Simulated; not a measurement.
## CHF₃: single-point calculation

CHF₃ (molecule in a box, 5 atoms in the cell), computed with DFT PBE+D3(BJ), scalar-relativistic, plane waves, PAW, no spin polarisation.

The structure derives from an entry of the Crystallography Open Database. It belongs to a series of runs on one base structure; here: the molecular layer at its places in the relaxed adsorbed structure. Figures and captions count atoms from 1; the log counts them from 0 in places.

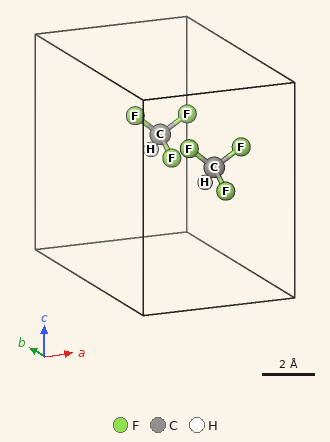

Fig. 1: The structure (ball-and-stick view of the 1 × 2 repeat of the cell, with the vacuum cut short, seen slightly off an axis). An atom can appear more than once, as a periodic image. Near neighbours in the periodic cell (some may lie outside the picture): F has 1 C at 1.34 to 1.41 Å; C has 3 F at 1.34 to 1.41 Å and 1 H at 1.11 Å; H has 1 C at 1.11 Å.

Results in brief

- outcome: converged
- electrons treated: 26
- free energy: −2690.8103 eV
- Fermi energy: −4.919 eV
- gap on the k-point mesh: 8.54 eV
- largest force (length of the vector): 1.621 eV/Å
- hardware: 4 threads of Intel Xeon (Sapphire Rapids), 64 GiB of memory available, shared host
- wall time: 3.3 s (CPU time 11 s)
- peak memory: 0.96 GiB

Input
```yaml
crystal:
  lattice:
    - [6.3931260417, 0.0, 0.0]
    - [0.0, 5.2085710379, 0.0]
    - [0.0, 0.0, 26.699677822]
  atoms:
    - { symbol: F, position: [0.6047831251, -0.1554501209, 0.6755479692] }
    - { symbol: C, position: [0.766185817, -0.1649369347, 0.6436411379] }
    - { symbol: F, position: [0.7560009071, -0.4073455103, 0.6202561635] }
    - { symbol: F, position: [0.9456025997, -0.1617697511, 0.6694939278] }
    - { symbol: H, position: [0.7589800748, -0.0168182808, 0.6139303295] }
basis:
  ecutwfc: 420
kpoints:
  mp_grid: { grid: [3, 3, 1] }
hamiltonian:
  xc: pbe
  dispersion: d3bj
scf:
  occupations: { method: gaussian, width: 0.05 }
output:
  forces: true
  eigenvalues: true
  write_density: true
  volumetric_format: npy
efield:
  axis: 3
  dipole_correction: true
  ramp_width: 0.04
```

Launched with:
```bash
dft run input.yaml --threads 4 --pin off --max-ram 10240MiB --backend cpu --events-out ev --progress --plain --runs-dir out
```

What the program printed
```
Engine: dft, x86_64-unknown-linux-gnu
Pseudopotentials: kind: paw
Pseudopotential: F, paw, valence charge 7, recommended cutoff 420 eV (normal), F.paw
Pseudopotential: C, paw, valence charge 4, recommended cutoff 420 eV (normal), C.paw
Pseudopotential: H, paw, valence charge 1, recommended cutoff 420 eV (normal), H.paw
Functional definition: PBE
  parameter kappa = 0.804
  parameter beta = 0.06672455060314922
  exchange = pbe_x(kappa = kappa, mu = beta*pi^2/3)
  correlation = pbe_c(beta = beta)
Crystal: 5 atoms, lattice volume = 889.074 Å³
Basis set: ecut = 420 eV, 17421 PW (Γ), exchange–correlation on 90×72×360 points (8 copies of the dense FFT grid, shifted against one another)
Bands: 18, of which v1, the nominal top of the filled ones, is band 13 counted from 1 (12 counted from 0)
Symmetry: 1 space group operations
Space group: P1 (ITA 1), of the structure as read, at distance tolerance 9.6e-5 Å
k-points: 5 of 9 (time reversal used)
Non-local potential: F, projectors of the file, l = 0: 2, l = 1: 2, l = 2: 1
Non-local potential: C, projectors of the file, l = 0: 2, l = 1: 2, l = 2: 1
Non-local potential: H, projectors of the file, l = 0: 2, l = 1: 1
PAW form: soft (Blöchl's): semilocal exchange-correlation on the pseudo side does not see the compensation charge
PAW one-centre angular grid: F, 110 points (default); XC on 64 Gauss nodes
PAW one-centre angular grid: C, 110 points (default); XC on 64 Gauss nodes
PAW one-centre angular grid: H, 110 points (default); XC on 64 Gauss nodes
Initial density: superposition of atomic densities (neutral atoms: chi_scale 0, normalization atom), corrected by the library's trained network
Initial wavefunctions: pseudopotential atomic-orbital guess
Functional: x = pbe(κ = 0.804, μ = 0.2195149727645171), c = pbe(β = 0.06672455060314922)
SCF iter   1: F=—  HF=-2690.812961 eV  |F-HF|=—  |Δ(HF+E_count)|=         —  Δρ=1.38e-3  dr2=1.61e-2  ethr=1.77e-3  p=-0.102 e·Å  D=-2.07e-2 V/Å  ΔV_dip=0.55 eV  dr2_dipole=3.98e-4  V_vac-E_F(+/−)=5.81/5.26 eV  ⟨swp⟩=9.8  Hψ=620  notcnv=0
efield: sawtooth ramp at fractional position 0.1247 (placed from the atoms, in the widest stretch of the axis that holds none; the zero of the levels goes with the place), width 0.0400; the density the first Hamiltonian is built on has a dipole p = -0.102 e·Å; the dipole correction subtracts the counter field D = -2.07e-2 V/Å, which shifts the + side's vacuum level by +0.55 eV against the − side's; the planar-averaged density in the ramp window peaks in size at 1.0e-7 e/Å³
preconditioner: auto → Resta (q_TF=auto, 1.514 Å⁻¹)  ε∞=1.2  [insulator: Δε(μ)=8.633 eV  Ē_g=12.867 eV  σ=0.050 eV  W_gap=1.00  n_scr=44 (ndim 8)  ℏωp=5.6 eV  f_vac=0.888  D(μ)=0.00/eV (n_scr^D=0)  ε∞_Penn≈1.2  vacuum switching on, ρ_ref=1.2e-2 e/Å³]
SCF iter   2: F=—  HF=-2690.809894 eV  |F-HF|=—  |Δ(HF+E_count)|=   3.07e-3  Δρ=7.17e-4  dr2=2.35e-3  ethr=6.18e-5  p=-0.131 e·Å  D=-2.67e-2 V/Å  ΔV_dip=0.71 eV  dr2_dipole=5.27e-5  V_vac-E_F(+/−)=5.79/5.08 eV  ⟨swp⟩=2.4  Hψ=202  notcnv=0  defer=5
SCF iter   3: F=—  HF=-2690.810029 eV  |F-HF|=—  |Δ(HF+E_count)|=   1.35e-4  Δρ=2.74e-4  dr2=5.07e-4  ethr=9.04e-6  p=-0.142 e·Å  D=-2.88e-2 V/Å  ΔV_dip=0.77 eV  dr2_dipole=9.12e-6  V_vac-E_F(+/−)=5.80/5.03 eV  ⟨swp⟩=2.0  Hψ=153  notcnv=0  defer=5
SCF iter   4: F=—  HF=-2690.810399 eV  |F-HF|=—  |Δ(HF+E_count)|=   3.69e-4  Δρ=7.62e-5  dr2=3.78e-5  ethr=1.95e-6  p=-0.149 e·Å  D=-3.03e-2 V/Å  ΔV_dip=0.81 eV  dr2_dipole=3.64e-7  V_vac-E_F(+/−)=5.78/4.97 eV  ⟨swp⟩=2.0  Hψ=155  notcnv=0  defer=5
SCF iter   5: F=—  HF=-2690.810313 eV  |F-HF|=—  |Δ(HF+E_count)|=   8.58e-5  Δρ=1.93e-5  dr2=2.02e-6  ethr=1.45e-7  p=-0.150 e·Å  D=-3.06e-2 V/Å  ΔV_dip=0.82 eV  dr2_dipole=3.26e-9  V_vac-E_F(+/−)=5.78/4.96 eV  ⟨swp⟩=2.0  Hψ=156  notcnv=0  defer=5
SCF iter   6: F=—  HF=-2690.810317 eV  |F-HF|=—  |Δ(HF+E_count)|=   4.57e-6  Δρ=1.13e-5  dr2=7.06e-7  ethr=7.79e-9  p=-0.150 e·Å  D=-3.06e-2 V/Å  ΔV_dip=0.82 eV  dr2_dipole=3.59e-9  V_vac-E_F(+/−)=5.77/4.96 eV  ⟨swp⟩=2.8  Hψ=184  notcnv=0  defer=5
SCF iter   7: F=-2690.810317 eV  HF=-2690.810317 eV  |F-HF|=2.87e-8  |Δ(HF+E_count)|=   1.19e-7  Δρ=2.06e-6  dr2=1.41e-8  ethr=3.85e-10  p=-0.150 e·Å  D=-3.06e-2 V/Å  ΔV_dip=0.82 eV  dr2_dipole=3.87e-11  V_vac-E_F(+/−)=5.77/4.96 eV  ⟨swp⟩=13.8  Hψ=602  notcnv=0
SCF 1 converged in 7 iterations: F = -2690.810317 eV  dr2 = 1.41e-8
  greatest PAW one-centre occupation: 0.934 electrons in one spin orbital (limit 2), on the F atom at site 0 (counted from 0), in its partial waves of l = 0
SCF converged after 7 iterations
Free energy (F): -2690.810317 eV
Harris-Foulkes:  -2690.810317 eV  (|F-HF|=2.87e-8)
Internal energy: -2690.810317 eV  (E = F + TS)
E sigma→0 (E₀):  -2690.810317 eV
Fermi energy:    -4.919164 eV
Dipole field:    D = -0.030604 V/Å  (p = -0.150370 e·Å, saw-weighted, corrected)
Work function:   Φ+ = 5.7735 eV   Φ− = 4.9564 eV
Levels:          The Fermi level and band energies are counted from a zero that moves with the ramp; work functions are not
--- Per-component energies (eV) ---
  E_band       = -427.071364
  E_kinetic    = 717.328855
  E_local      = -10329.053091  (includes V_loc(G=0)·N_el)
  E_nonlocal   = 247.402413
  E_hartree    = 4757.397097
  E_xc         = -292.778010
  E_vxc        = -373.192186  (∫ρ·V_xc dr)
  E_paw        = -700.483293  (= ΣΔE_a)
  E_vpaw       = -204.511272  (= ΣTr[D̂ρ^β])
  E_aug_tail   = 0.004782  (compensation charges beyond the density's cutoff)
  E_efield     = 0.002301  (sawtooth field / dipole correction)
  E_vefield    = 0.153617  (∫n·V_field dr)
  E_ewald      = 2909.424813
  E_disp       = -0.056185  (pairwise vdW)
  E_smearing   = -0.000000  (= −TS)
  E_closure    = -0.000000  (closes the sum)
  Σ components = -2690.810317   (vs F -2690.810317, Δ=0.00e0)
--- Forces (eV/Å), atoms counted from 1 ---
  atom   1  F      0.03578254     0.30775289    -0.06771221
  atom   2  C     -0.08242663    -1.51919516    -0.55934031
  atom   3  F      0.03520326     0.94912934     0.26775649
  atom   4  F     -0.00957236     0.30693648    -0.04427168
  atom   5  H      0.02104799    -0.04455778     0.40361442
  max |Σ_I F_I| component: 6.58e-5 eV/Å
--- Band table (eV; the first three rows and the last of 5) ---
  k-point 0: bands = ["-32.6517", "-30.6834", "-29.9709", "-17.4971", "-14.4411", "-14.2774", "-14.0565", "-10.8310", "-10.8240", "-10.0127", "-9.7638", "-9.2931", "-9.2728", "-0.6469", "0.1010", "0.2990", "0.8679", "1.0809"]
  k-point 1: bands = ["-32.6508", "-30.6833", "-29.9718", "-17.5202", "-14.4543", "-14.2767", "-14.0229", "-10.8419", "-10.8359", "-10.0080", "-9.7519", "-9.2887", "-9.1934", "-0.2119", "0.6457", "0.8825", "1.1734", "1.4404"]
  k-point 2: bands = ["-32.6514", "-30.6840", "-29.9708", "-17.4934", "-14.4349", "-14.2847", "-14.0532", "-10.8331", "-10.8239", "-10.0335", "-9.7616", "-9.2956", "-9.2712", "-0.3006", "0.3853", "0.6525", "0.8961", "1.2541"]
  k-point 4: bands = ["-32.6505", "-30.6839", "-29.9717", "-17.5166", "-14.4476", "-14.2840", "-14.0201", "-10.8446", "-10.8356", "-10.0285", "-9.7496", "-9.2913", "-9.1918", "0.0910", "0.8497", "1.0084", "1.2767", "1.6865"]
```

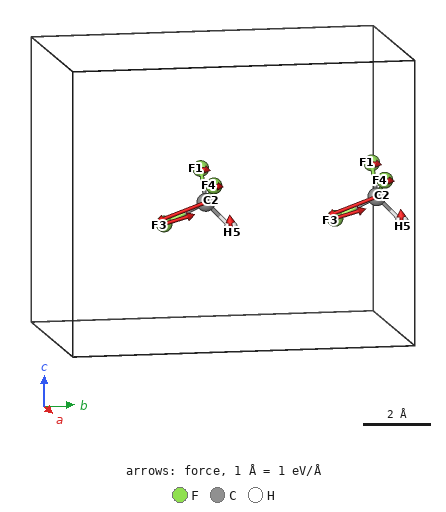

Fig. 2: Forces on the atoms as red arrows (ball-and-stick view of the 1 × 2 repeat of the cell, with the vacuum cut short, seen slightly off an axis; atoms are numbered from 1 in the order of the input). The largest act on C2 (1.62 eV/Å); F3 (0.99 eV/Å). The geometry is not a stationary point of this energy.

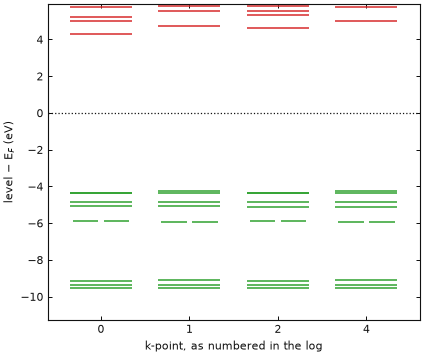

Fig. 3: Kohn–Sham levels near the Fermi level (dotted) at the few k-points that the log prints; levels within 0.02 eV of each other stand side by side. Among these points the highest filled and lowest empty levels are 8.54 eV apart, which is the gap on the mesh.
